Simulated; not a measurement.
# CH3Al2Cl: a few dozen steps of dynamics

What does CH3Al2Cl do in its first 60 fs with a Nosé-Hoover thermostat, with the temperature set to 500 K?

The runs use an electronic-structure code, Gaussian basis; revPBE/6-31G*.

## Step 1: The geometry

The structure was relaxed beforehand with PBE0-D4 in a triple-zeta def2 set.

7 atoms, charge 0, spin multiplicity 1.

Atoms are counted from 1 here; the program's logs count them from 0.

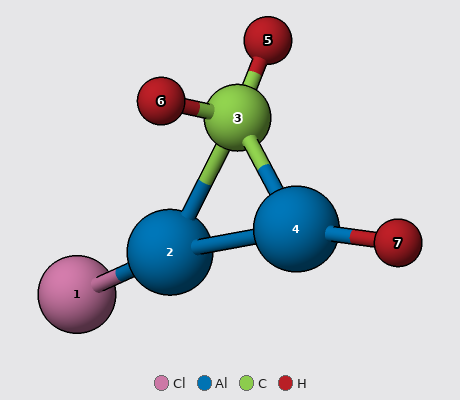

The geometry (chlorine pink, aluminium blue, carbon green, hydrogen red); atoms are numbered from 1 in the order of the file.

Coordinates:

```xyz
7

Cl   -2.03986   -2.33517    1.27224
Al   -0.78420   -1.08063    0.14404
C     0.32064    0.47868    0.55370
Al    0.34876    0.40756   -1.40577
H     0.38454    1.28256    1.28780
H     1.18679   -0.21860    0.71745
H     0.64463    1.39770   -2.61515
```

## Step 2: Dynamics

Input file in.yaml:

```yaml
crystal:
  periodic: [false, false, false]
  atoms:
    - {symbol: Cl, position_ang: [-2.039859, -2.335167, 1.272236]}
    - {symbol: Al, position_ang: [-0.784198, -1.080626, 0.144041]}
    - {symbol: C, position_ang: [0.320638, 0.478675, 0.553695]}
    - {symbol: Al, position_ang: [0.348760, 0.407556, -1.405773]}
    - {symbol: H, position_ang: [0.384541, 1.282563, 1.287795]}
    - {symbol: H, position_ang: [1.186793, -0.218599, 0.717455]}
    - {symbol: H, position_ang: [0.644626, 1.397699, -2.615150]}
basis:
  gaussian: {orbitals: "6-31G*"}
hamiltonian: {xc: {name: revPBE}}
md: {timestep: 2 fs, n_steps: 30, ensemble: nvt_nose_hoover, temperature: 500, initial_velocities: maxwell_boltzmann, seed: 458}
```

Command:

```bash
$ dft run in.yaml --threads 2 --pin off --events-out ev --progress --plain --max-ram 4352MiB
```

The program printed:

```text
Functional definition: revPBE
  name "revPBE"
  cite "Zhang & Yang, Phys. Rev. Lett. 80, 890 (1998) doi:10.1103/PhysRevLett.80.890"
  cite "Perdew, Burke & Ernzerhof, Phys. Rev. Lett. 77, 3865 (1996) doi:10.1103/PhysRevLett.77.3865"
  parameter kappa = 1.245
  parameter beta = 0.06672455060314922
  exchange = pbe_x(kappa = kappa, mu = beta*pi^2/3)
  correlation = pbe_c(beta = beta)
930 factors; their error is unknown
mean field evaluation 1: about -26785.4536 eV, gradient 6.3e1 eV
mean field evaluation 2: about -26738.3837 eV, gradient 1.1e2 eV
mean field evaluation 4: about -26795.3278 eV, gradient 1.3e1 eV
mean field evaluation 8: about -26795.8762 eV, gradient 1.2e-1 eV
mean field evaluation 16: about -26795.8435 eV, gradient 8.3e-4 eV
mean field -26795.84347708 eV, -984.7290849075 hartree, gradient 1.1e-5 eV, S^2 0.000000; 0 other end points of the search recorded, 0 dependent functions left out
the calculation of the forces begins
reference -26795.84353422 eV, -984.7290870074 hartree; 26, 26 occupied and 52, 52 virtual orbitals, 930 factors
md step     0: t =     0.00 fs  T =   500.0 K  F+E_penalty+E_count = -26795.84347708 eV  E_kin = 0.323150 eV  conserved = -26795.52032708 eV  (29 SCF iters)
these checks for a lower state are left out or cut short: starts, cluster_reference, orbital_swaps, neighbouring_geometries, increment
930 factors; their error is unknown
mean field -26795.73972715 eV, -984.7252721680 hartree, gradient 1.2e-5 eV, S^2 0.000000; 0 other end points of the search recorded, 0 dependent functions left out
the calculation of the forces begins
reference -26795.73978421 eV, -984.7252742649 hartree; 26, 26 occupied and 52, 52 virtual orbitals, 930 factors
md step     1: t =     2.00 fs  T =   390.3 K  F+E_penalty+E_count = -26795.73972715 eV  E_kin = 0.252262 eV  conserved = -26795.48747073 eV  (29 SCF iters)
these checks for a lower state are left out or cut short: starts, cluster_reference, orbital_swaps, neighbouring_geometries, increment
930 factors; their error is unknown
mean field evaluation 32: about -26795.7686 eV, gradient 5.6e-4 eV
mean field -26795.76859261 eV, -984.7263329543 hartree, gradient 2.2e-5 eV, S^2 0.000000; 0 other end points of the search recorded, 0 dependent functions left out
the calculation of the forces begins
reference -26795.76864931 eV, -984.7263350378 hartree; 26, 26 occupied and 52, 52 virtual orbitals, 930 factors
md step     2: t =     4.00 fs  T =   391.6 K  F+E_penalty+E_count = -26795.76859261 eV  E_kin = 0.253102 eV  conserved = -26795.51554051 eV  (28 SCF iters)
[... from here on, the SCF cycles and remarks between the steps are left out ...]
md step     3: t =     6.00 fs  T =   301.9 K  F+E_penalty+E_count = -26795.69718636 eV  E_kin = 0.195132 eV  conserved = -26795.50218508 eV  (29 SCF iters)
md step     4: t =     8.00 fs  T =   226.8 K  F+E_penalty+E_count = -26795.63982155 eV  E_kin = 0.146583 eV  conserved = -26795.49348305 eV  (29 SCF iters)
md step     5: t =    10.00 fs  T =   335.2 K  F+E_penalty+E_count = -26795.72506149 eV  E_kin = 0.216635 eV  conserved = -26795.50887063 eV  (29 SCF iters)
md step     6: t =    12.00 fs  T =   325.5 K  F+E_penalty+E_count = -26795.72571244 eV  E_kin = 0.210362 eV  conserved = -26795.51608809 eV  (29 SCF iters)
md step     7: t =    14.00 fs  T =   238.7 K  F+E_penalty+E_count = -26795.64201648 eV  E_kin = 0.154265 eV  conserved = -26795.48879092 eV  (30 SCF iters)
md step     8: t =    16.00 fs  T =   287.4 K  F+E_penalty+E_count = -26795.70092247 eV  E_kin = 0.185729 eV  conserved = -26795.51658625 eV  (29 SCF iters)
md step     9: t =    18.00 fs  T =   162.5 K  F+E_penalty+E_count = -26795.59564947 eV  E_kin = 0.105016 eV  conserved = -26795.49237782 eV  (29 SCF iters)
md step    10: t =    20.00 fs  T =   190.4 K  F+E_penalty+E_count = -26795.61395878 eV  E_kin = 0.123042 eV  conserved = -26795.49300112 eV  (30 SCF iters)
md step    11: t =    22.00 fs  T =   356.3 K  F+E_penalty+E_count = -26795.74551583 eV  E_kin = 0.230269 eV  conserved = -26795.51794580 eV  (30 SCF iters)
md step    12: t =    24.00 fs  T =   332.6 K  F+E_penalty+E_count = -26795.69865292 eV  E_kin = 0.214971 eV  conserved = -26795.48721078 eV  (30 SCF iters)
md step    13: t =    26.00 fs  T =   394.1 K  F+E_penalty+E_count = -26795.77107642 eV  E_kin = 0.254700 eV  conserved = -26795.52084624 eV  (30 SCF iters)
md step    14: t =    28.00 fs  T =   304.0 K  F+E_penalty+E_count = -26795.69529257 eV  E_kin = 0.196483 eV  conserved = -26795.50423068 eV  (29 SCF iters)
md step    15: t =    30.00 fs  T =   168.1 K  F+E_penalty+E_count = -26795.59365208 eV  E_kin = 0.108639 eV  conserved = -26795.49112641 eV  (29 SCF iters)
md step    16: t =    32.00 fs  T =   253.2 K  F+E_penalty+E_count = -26795.66401296 eV  E_kin = 0.163672 eV  conserved = -26795.50714926 eV  (29 SCF iters)
md step    17: t =    34.00 fs  T =   264.7 K  F+E_penalty+E_count = -26795.67591456 eV  E_kin = 0.171064 eV  conserved = -26795.51258479 eV  (30 SCF iters)
md step    18: t =    36.00 fs  T =   267.4 K  F+E_penalty+E_count = -26795.65749994 eV  E_kin = 0.172835 eV  conserved = -26795.49342048 eV  (30 SCF iters)
md step    19: t =    38.00 fs  T =   354.5 K  F+E_penalty+E_count = -26795.73683571 eV  E_kin = 0.229093 eV  conserved = -26795.51777430 eV  (31 SCF iters)
md step    20: t =    40.00 fs  T =   201.0 K  F+E_penalty+E_count = -26795.61047709 eV  E_kin = 0.129913 eV  conserved = -26795.49178725 eV  (30 SCF iters)
md step    21: t =    42.00 fs  T =   194.0 K  F+E_penalty+E_count = -26795.60667582 eV  E_kin = 0.125410 eV  conserved = -26795.49340382 eV  (30 SCF iters)
md step    22: t =    44.00 fs  T =   305.8 K  F+E_penalty+E_count = -26795.70162737 eV  E_kin = 0.197620 eV  conserved = -26795.51739033 eV  (30 SCF iters)
md step    23: t =    46.00 fs  T =   248.5 K  F+E_penalty+E_count = -26795.62480680 eV  E_kin = 0.160581 eV  conserved = -26795.47905637 eV  (29 SCF iters)
md step    24: t =    48.00 fs  T =   419.6 K  F+E_penalty+E_count = -26795.77466149 eV  E_kin = 0.271213 eV  conserved = -26795.52012183 eV  (28 SCF iters)
md step    25: t =    50.00 fs  T =   477.0 K  F+E_penalty+E_count = -26795.79777968 eV  E_kin = 0.308297 eV  conserved = -26795.50868817 eV  (29 SCF iters)
md step    26: t =    52.00 fs  T =   380.5 K  F+E_penalty+E_count = -26795.71918349 eV  E_kin = 0.245886 eV  conserved = -26795.49496315 eV  (29 SCF iters)
md step    27: t =    54.00 fs  T =   415.5 K  F+E_penalty+E_count = -26795.74898323 eV  E_kin = 0.268552 eV  conserved = -26795.50444494 eV  (29 SCF iters)
md step    28: t =    56.00 fs  T =   397.1 K  F+E_penalty+E_count = -26795.74549368 eV  E_kin = 0.256671 eV  conserved = -26795.51529154 eV  (29 SCF iters)
md step    29: t =    58.00 fs  T =   293.8 K  F+E_penalty+E_count = -26795.64193138 eV  E_kin = 0.189905 eV  conserved = -26795.48064106 eV  (28 SCF iters)
these checks for a lower state are left out or cut short: starts, cluster_reference, orbital_swaps, neighbouring_geometries, increment
930 factors; their error is unknown
mean field -26795.74567643 eV, -984.7254907999 hartree, gradient 2.1e-5 eV, S^2 0.000000; 0 other end points of the search recorded, 0 dependent functions left out
the calculation of the forces begins
reference -26795.74573256 eV, -984.7254928628 hartree; 26, 26 occupied and 52, 52 virtual orbitals, 930 factors
930 factors; their error is unknown
mean field evaluation 256: about -26793.2838 eV, gradient 2.4e1 eV
mean field -26795.74567643 eV, -984.7254907999 hartree, gradient 2.1e-5 eV, S^2 0.000000; 1 other end points of the search recorded, 0 dependent functions left out
the calculation of the forces begins
reference -26795.74573256 eV, -984.7254928628 hartree; 26, 26 occupied and 52, 52 virtual orbitals, 930 factors
md step    30: t =    60.00 fs  T =   397.8 K  F+E_penalty+E_count = -26795.74567643 eV  E_kin = 0.257069 eV  conserved = -26795.51945814 eV  (30 SCF iters)
Total energy: -26795.74573256 eV, -984.7254928628 hartree
Atom 0 at    -2.137577    -2.350215     1.264510 Å, force     0.066330     0.056495    -0.009836 eV/Å
Atom 1 at    -0.657606    -1.178784     0.237822 Å, force     0.529986     0.901749    -0.229113 eV/Å
Atom 2 at     0.352994     0.578908     0.530435 Å, force    -0.171333    -0.781529     0.112170 eV/Å
Atom 3 at     0.330137     0.461506    -1.471537 Å, force    -0.423888     0.029754     0.303473 eV/Å
Atom 4 at     0.531735     1.308525     1.336003 Å, force    -0.392166     0.336521    -0.043572 eV/Å
Atom 5 at     1.345391     0.058177     0.443881 Å, force     0.344319    -0.497744     0.034071 eV/Å
Atom 6 at     0.499836     1.613186    -2.590844 Å, force     0.046753    -0.045245    -0.167192 eV/Å
Dipole moment:     0.326235     0.196775    -0.115527 e Å
```

It took 35 s on 2 threads of Arm Neoverse V2, shared host.

## Step 3: Frames and traces

One row in 2; energies are counted from the first frame:

| time (fs) | T (K) | potential (meV) | conserved (meV) | C3–H6 (Å) |
| --- | --- | --- | --- | --- |
| 0.0 | 500 | 0.0 | 0.00 | 1.124 |
| 4.0 | 392 | 74.9 | 4.79 | 1.107 |
| 8.0 | 227 | 203.7 | 26.84 | 1.220 |
| 12.0 | 325 | 117.8 | 4.24 | 1.078 |
| 16.0 | 287 | 142.6 | 3.74 | 1.124 |
| 20.0 | 190 | 229.5 | 27.33 | 1.196 |
| 24.0 | 333 | 144.8 | 33.12 | 1.041 |
| 28.0 | 304 | 148.2 | 16.10 | 1.176 |
| 32.0 | 253 | 179.5 | 13.18 | 1.163 |
| 36.0 | 267 | 186.0 | 26.91 | 1.044 |
| 40.0 | 201 | 233.0 | 28.54 | 1.209 |
| 44.0 | 306 | 141.8 | 2.94 | 1.120 |
| 48.0 | 420 | 68.8 | 0.20 | 1.084 |
| 52.0 | 380 | 124.3 | 25.36 | 1.231 |
| 56.0 | 397 | 98.0 | 5.03 | 1.107 |
| 60.0 | 398 | 97.8 | 0.87 | 1.124 |

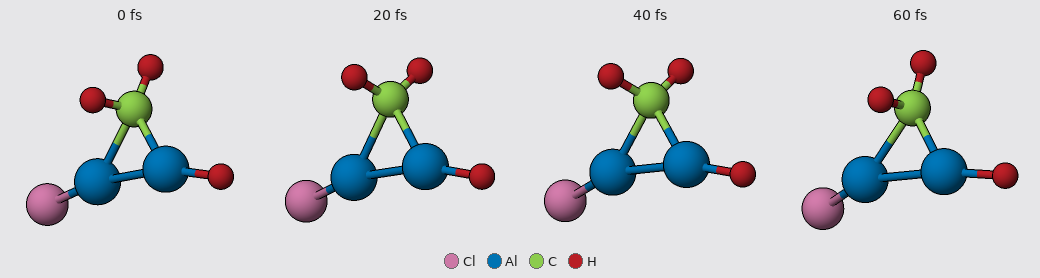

Four frames; sticks are those of the first frame.

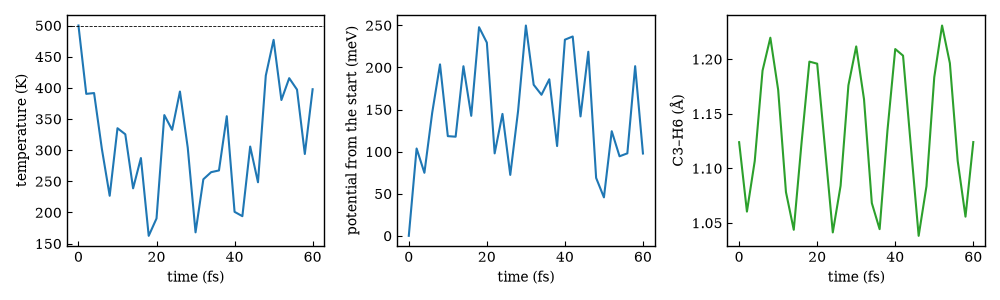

Temperature (the set value dashed), potential energy and the bond that swings most.

Positions (Å) and forces (eV/Å) at 60.0 fs:

```xyz
7

Cl   -2.138   -2.350    1.265    0.066    0.056   -0.010
Al   -0.658   -1.179    0.238    0.530    0.902   -0.229
C     0.353    0.579    0.530   -0.171   -0.782    0.112
Al    0.330    0.462   -1.472   -0.424    0.030    0.303
H     0.532    1.309    1.336   -0.392    0.337   -0.044
H     1.345    0.058    0.444    0.344   -0.498    0.034
H     0.500    1.613   -2.591    0.047   -0.045   -0.167
```

## Step 4: Outcome

| quantity | value |
| --- | --- |
| length | 30 steps of 2.0 fs |
| temperature, first and last frame | 500, 398 K |
| temperature, second half | mean 315 K, from 168 to 477 K |
| swing of the potential | 250 meV |
| largest change of the conserved energy | 41.27 meV |
| range of C3–H6 | 1.038 to 1.231 Å |

The temperature starts at 500 K and ranges from 162 to 500 K; in so small a system it swings widely. The conserved energy moves by 41.27 meV, 16.5 % of the potential's swing: the step is long for the fastest motion. C3–H6 swings most, by 0.19 Å; no bond breaks. A run of 60 fs gives no averages.
